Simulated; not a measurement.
**InGaSe2 (model structure): what the settings do to the optical spectrum**

Aim: to see which settings the spectrum of InGaSe2 (model structure) depends on, and what each costs. The cell was made here by substitution or stacking, whether or not such a phase is known.

Program: an electronic-structure code. Level of theory: DFT, PBE, plane-wave PAW, default files, scalar-relativistic, independent-particle optical response without local fields. Results are calculated unless marked as measured.

## (1) The starting structure

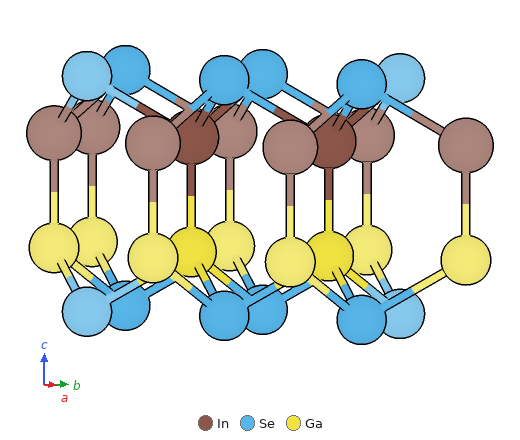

The starting structure, seen from the side, with the c axis up (indium brown, selenium blue, gallium yellow). Some periodic images of atoms are drawn too.

The cell holds 4 atoms: 1 In, 2 Se and 1 Ga. Cell: a = 6.722 Å, b = 3.881 Å, c = 33.707 Å, α = 90.0°, β = 90.0°, γ = 30.0°. The Ga of the upper face replaced by In in a single layer of GaSe. Vacuum lies along c. The height across the vacuum is the one that the program set for its solve, not the one typed.

Structure file:

```cif
data_structure
_symmetry_space_group_name_H-M 'P 1'
_symmetry_Int_Tables_number 1
_cell_length_a 6.7224
_cell_length_b 3.8812
_cell_length_c 33.7066
_cell_angle_alpha 90.000
_cell_angle_beta 90.000
_cell_angle_gamma 30.000
_cell_volume 439.71
loop_
_atom_site_label
_atom_site_type_symbol
_atom_site_fract_x
_atom_site_fract_y
_atom_site_fract_z
_atom_site_occupancy
In1 In 0.66667 0.00000 0.34394 1
Se2 Se 0.00000 0.00000 0.23471 1
Se3 Se 0.00000 0.00000 0.38166 1
Ga4 Ga 0.66667 0.00000 0.27243 1
```

## (2) Relaxation

Spectra hang on bond lengths, so the cell is first brought to its minimum.

This step: DFT, PBE, plane-wave PAW, default files, scalar-relativistic, relaxation.

File input.yaml:

```yaml
crystal:
  lattice:
    - [6.72237547, 0.0, 0.0]
    - [3.36118774, 1.94058264, 0.0]
    - [0.0, 0.0, 20.7757]
  atoms:
    - { symbol: In, position: [0.66666667, 0.0, 0.55801513] }
    - { symbol: Se, position: [0.0, 0.0, 0.38079081] }
    - { symbol: Se, position: [0.0, 0.0, 0.61920919] }
    - { symbol: Ga, position: [0.66666667, 0.0, 0.44198487] }
  periodic: [true, true, false]
kpoints:
  mp_grid: { grid: [13, 13, 1] }
scf:
  occupations: { method: fermi_dirac, width: 0.05 }
hamiltonian:
  xc: pbe
  pseudopotentials: { kind: paw }
output:
  forces: true
  stress: true
relax:
  f_tol: 0.02
  max_steps: 50
  cell: {}
```

Launch:

```console
dft run input.yaml --threads 4 --pin off --max-ram 8192MiB --backend cpu --events-out ev --progress --plain --runs-dir out
```

Numbers of over 12 decimals in the logs are rounded to 6 here.

What it wrote:

```text
[...]
cell:  # Å, volume = 453.5695 Å³
    - [6.827467, -8.795641130585223e-9, 0]
    - [3.413734, 1.970920, 0]
    - [0, 0, 33.706617474732]
  atoms:
    - { symbol: In, position: [0.666667, 1.855053439684896e-18, 0.345867] }
    - { symbol: Se, position: [1.9072722185361984e-17, -8.535077658116405e-19, 0.233822] }
    - { symbol: Se, position: [1.5822826873080942e-17, 4.021335202609924e-18, 0.385832] }
    - { symbol: Ga, position: [0.666667, -5.0228822161608495e-18, 0.267216] }
[key lines of the parts left out:]
SCF converged after 10 iterations
Free energy (F): -20321.151418 eV
Fermi energy:    -5.122519 eV
P = ½ c Tr σ = 0.0207 N/m
```

It took 30 s on 4 threads of Intel Xeon Platinum 8559C (Emerald Rapids), shared host; peak memory 1 GiB; 1.9 min of CPU time.

With the open boundary the program solves in a cell lengthened to 33.7 Å along the normal; volumes below are of that cell.

Relaxation path:

| step | energy less that of the first step (eV) | largest force component (eV/Å) | volume (Å³) |
| --- | --- | --- | --- |
| 1 | 0.0000 | 2.7282 | 439.71 |
| 2 | -0.2619 | 0.7442 | 448.57 |
| 3 | -0.3095 | 0.0744 | 450.68 |
| 4 | -0.3107 | 0.0153 | 452.24 |
| 5 | -0.3109 | 0.0074 | 453.57 |
| 6* | -0.3115 | 0.0072 | 453.57 |

Relaxation steps marked * repeat the geometry before them on a plane-wave basis chosen anew for their cell, so energy and pressure can jump there.

The run keeps the 6 symmetry operations that it works with, so distortions that break them were not tested.

| cell as run | before | after | change |
| --- | --- | --- | --- |
| a (Å) | 6.722 | 6.827 | +1.6 % |
| b (Å) | 3.881 | 3.942 | +1.6 % |

The atoms that moved most (Å, along periodic axes as changes of fractional coordinates times the final cell, across vacuum about the mean position):

| atom | dx | dy | dz | length |
| --- | --- | --- | --- | --- |
| Ga4 | 0.000 | 0.000 | -0.176 | 0.176 |
| Se3 | 0.000 | 0.000 | 0.141 | 0.141 |
| In1 | 0.000 | 0.000 | 0.065 | 0.065 |
| Se2 | 0.000 | 0.000 | -0.030 | 0.030 |

The relaxed structure:

```cif
data_structure
_symmetry_space_group_name_H-M 'P 1'
_symmetry_Int_Tables_number 1
_cell_length_a 6.8275
_cell_length_b 3.9418
_cell_length_c 33.7066
_cell_angle_alpha 90.000
_cell_angle_beta 90.000
_cell_angle_gamma 30.000
_cell_volume 453.57
loop_
_atom_site_label
_atom_site_type_symbol
_atom_site_fract_x
_atom_site_fract_y
_atom_site_fract_z
_atom_site_occupancy
In1 In 0.66667 0.00000 0.34587 1
Se2 Se 0.00000 0.00000 0.23382 1
Se3 Se 0.00000 0.00000 0.38583 1
Ga4 Ga 0.66667 0.00000 0.26722 1
```

The relaxation ends with a largest force component of 0.0072 eV/Å.

## (3) Spectrum

With the density converged, the vertical transitions are summed over the zone.

This step: DFT, PBE, plane-wave PAW, default files, scalar-relativistic, independent-particle optical response without local fields.

File input.yaml:

```yaml
crystal:
  lattice:
    - [6.8274674406, -8.8e-09, 0.0]
    - [3.4137337229, 1.970920078, 0.0]
    - [0.0, 0.0, 33.7066174747]
  atoms:
    - { symbol: In, position: [0.6666666667, 0.0, 0.345866942] }
    - { symbol: Se, position: [0.0, 0.0, 0.2338222857] }
    - { symbol: Se, position: [0.0, 0.0, 0.3858317715] }
    - { symbol: Ga, position: [0.6666666667, 0.0, 0.2672161639] }
  periodic: [true, true, false]
kpoints:
  mp_grid: { grid: [13, 13, 1] }
scf:
  occupations: { method: fixed }
hamiltonian:
  xc: pbe
  pseudopotentials: { kind: paw }
output:
  optics:
    e_range: [0, 12]
    de: 0.05
    sigma: 0.1
    nscf_kmesh: { grid: [24, 24, 1] }
    bands: { spectra_wanted_up_to: 12 }
```

What it wrote:

```text
[...]
Crystal: 4 atoms, lattice volume = 453.569 Å³
Basis set: ecut = 420 eV, 8981 PW (Γ)
Bands: 35, of which v1, the nominal top of the filled ones, is band 29 counted from 1 (28 counted from 0)
[...]
k-points: 21 of 169 (time reversal used)
[...]
SCF 1 converged in 14 iterations: F = -20321.151433 eV  dr2 = 9.10e-13
[...]
SCF converged after 14 iterations
Free energy (F): -20321.151433 eV
[...]
Fermi energy:    -5.896994 eV
[...]
(head of the table of spectra)
# eps_inf(xx yy zz) = 2.916758 2.916758 2.819996
# eps_inf_bands = all
# eps_inf_summed_bands(xx yy zz) = 2.889968 2.889968 2.792969
# eps_inf_completed(xx yy zz) = 2.916758 2.916758 2.819996
# k_sum = mesh_cells
# eps2_relative_error = 0.0005
# eps_inf_relative_error = 0.0039
# f_sum_n_eff(xx yy zz) = 20.418292 20.418292 20.360214 of n_electrons = 58.000000
# f_sum_n_eff_momentum_only(xx yy zz) = 18.357469 18.357469 18.258457
# n_bands = 82
# n_bands_set_by = photon_energy
# valid_up_to_ev = 17.970419
# evaluated_top_ev = 66.700000
# all_electron_strengths = true
# band_completion = completed
# lanczos_steps = 7
# wanted_up_to_ev = 12.000000
# change_inside_cells = 0.0001 (estimated)
```

The job ended after 2.2 min (4 threads; peak memory 2.9 GiB).

Numbers from this step:

```
static polarisability along x                         : 5.141 Å
onset (0.5 % absorbance, or the direct gap if higher) : 1.642 eV
strongest absorbance peak                             : 3.914 eV
peak absorbance                                       : 33.44 %
least direct gap on the mesh                          : 1.483 eV
bands summed                                          : 82
spectra valid up to                                   : 17.97 eV
program's estimate of the k-sum error in Im epsilon   : 0.05 %
electrons in the f-sum                                : 20.42
```

The absorbance of the free sheet, E ∥ x or y has structure finer than the step of the table below, so its rows give means over 1 eV, whole bins alone (the curve runs from 0 to 12 eV). Peaks (eV: height): 3.9: 33.4, 6.0: 20.9.

The absorbance of the free sheet, E ∥ x or y by photon energy; means over each step:

```csv
photon energy (eV),"absorbance of the free sheet, E ∥ x or y (%)"
1,0.00180
2,1.20
3,6.13
4,22.1
5,16.2
6,17.0
7,13.2
8,8.00
9,7.24
10,6.20
11,4.50
```

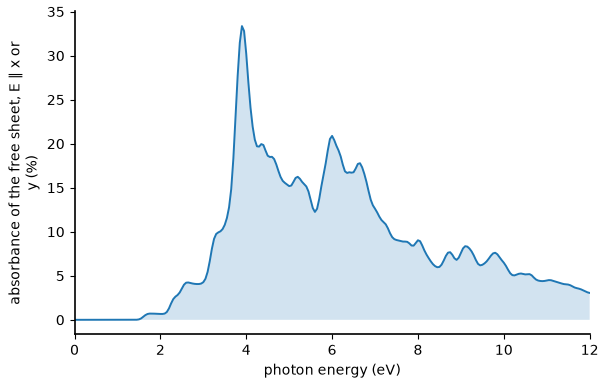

Absorbance of the free sheet, E ∥ x or y, plotted against photon energy.

## (4) Settings drawn wide

Against step 3, at the same geometry, the k-mesh, the accuracy preset and the spin treatment change.

A run with unusual but legal settings.

Changes to input.yaml since step 3:

```diff
@@ -12,3 +12,3 @@
 kpoints:
-  mp_grid: { grid: [13, 13, 1] }
+  mp_grid: { grid: [20, 20, 1] }
 scf:
@@ -25 +25,4 @@
     bands: { spectra_wanted_up_to: 12 }
+accuracy: medium
+magnetization:
+  spin_polarized: true
```

What it wrote:

```text
[...]
Crystal: 4 atoms, lattice volume = 453.569 Å³
Basis set: ecut = 420 eV, 8981 PW (Γ)
Bands: 35, of which v1, the nominal top of the filled ones, is band 29 counted from 1 (28 counted from 0)
[...]
k-points: 44 of 400 (time reversal used)
[...]
SCF 1 converged in 15 iterations: F = -20321.151443 eV  dr2 = 5.36e-12
[...]
SCF converged after 15 iterations
Magnetization: 0.0000 μB (29.0000 up, 29.0000 down)
[...]
Free energy (F): -20321.151443 eV
[...]
Fermi energy:    -5.897957 eV
[...]
(head of the table of spectra)
# eps_inf(xx yy zz) = 2.916752 2.916752 2.819995
# eps_inf_bands = all
# eps_inf_summed_bands(xx yy zz) = 2.889963 2.889963 2.792968
# eps_inf_completed(xx yy zz) = 2.916752 2.916752 2.819995
# k_sum = mesh_cells
# eps2_relative_error = 0.0005
# eps_inf_relative_error = 0.0039
# f_sum_n_eff(xx yy zz) = 20.418294 20.418294 20.360217 of n_electrons = 58.000000
# f_sum_n_eff_momentum_only(xx yy zz) = 18.357470 18.357470 18.258459
# n_bands = 82
# n_bands_set_by = photon_energy
# valid_up_to_ev = 17.970438
# evaluated_top_ev = 66.700000
# all_electron_strengths = true
# band_completion = completed
# lanczos_steps = 7
# wanted_up_to_ev = 12.000000
# change_inside_cells = 0.0001 (estimated)
```

The job ended after 3.7 min (4 threads; peak memory 5 GiB; 12 min of CPU time).

The runs together. Absorbance of the free sheet against photon energy; read off at these points:

```csv
photon energy (eV),base run (%),settings drawn wide (%)
1.00,0,0
1.50,0.0480,0.0480
2.00,0.666,0.666
2.50,3.55,3.55
3.00,4.27,4.27
3.50,10.8,10.8
3.90,33.4,33.4
4.00,30.2,30.2
4.50,18.6,18.6
5.00,15.2,15.2
5.50,13.6,13.6
6.00,20.9,20.9
6.50,16.8,16.8
7.00,12.6,12.6
7.50,9.06,9.06
8.00,9.03,9.03
8.50,6.00,6.00
9.00,7.60,7.60
9.50,6.25,6.25
10.00,6.49,6.49
10.50,5.16,5.16
11.00,4.47,4.47
11.50,4.00,4.00
12.00,3.05,3.05
```

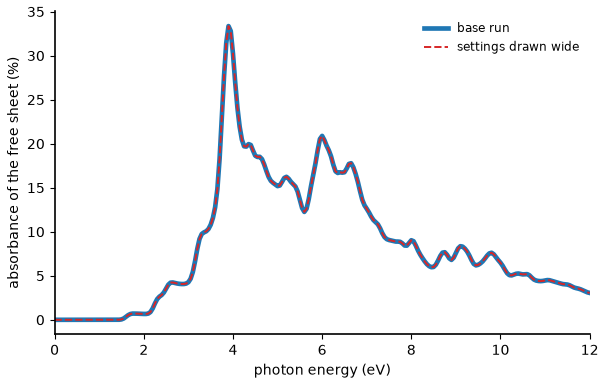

Absorbance of the free sheet, plotted against photon energy.

The static polarisability stays at 5.14 Å, the least direct gap stays at 1.48 eV, the onset stays at 1.64 eV and the strongest peak stays at 3.91 eV, at 1.7 times the base run's time.

## (5) Results

* static polarisability along x: 5.14 Å
* onset (0.5 % absorbance, or the direct gap if higher): 1.64 eV
* strongest absorbance peak: 3.91 eV
* peak absorbance: 33.4 %

**Reading.** The static polarisability changes by under 1 % in “settings drawn wide”. In the base run the highest peak of the absorbance is 33.4 % of normally incident light, at 3.91 eV (E ∥ x, up to 12 eV). Excitons and phonon-assisted transitions are missing, and so are local fields; PBE gaps are as a rule too small, which pulls the onset down and the polarisability up. In the base run ε includes the program's bounded estimate of what the bands above those summed add. Spin-orbit coupling is left out although heavy atoms are present. In the base run the cell is 33.7 Å high, and the in-plane polarisability is (ε − 1) times that height over 4π; a run in another cell uses its own height. Besides steps told in other documents, this task had 2 steps that the program refused or didn't finish; those not told in a step above aren't shown.

[Logs are printed without paths, hosts, clocks, repeated set-up lines and the standing remarks that a program may print on its own settings, such as how far it seeks lower states.]

[Hosts, paths, dates, database ids (printed as entryN), source tags and the programs' standing remarks are cut or masked in the printed files.]
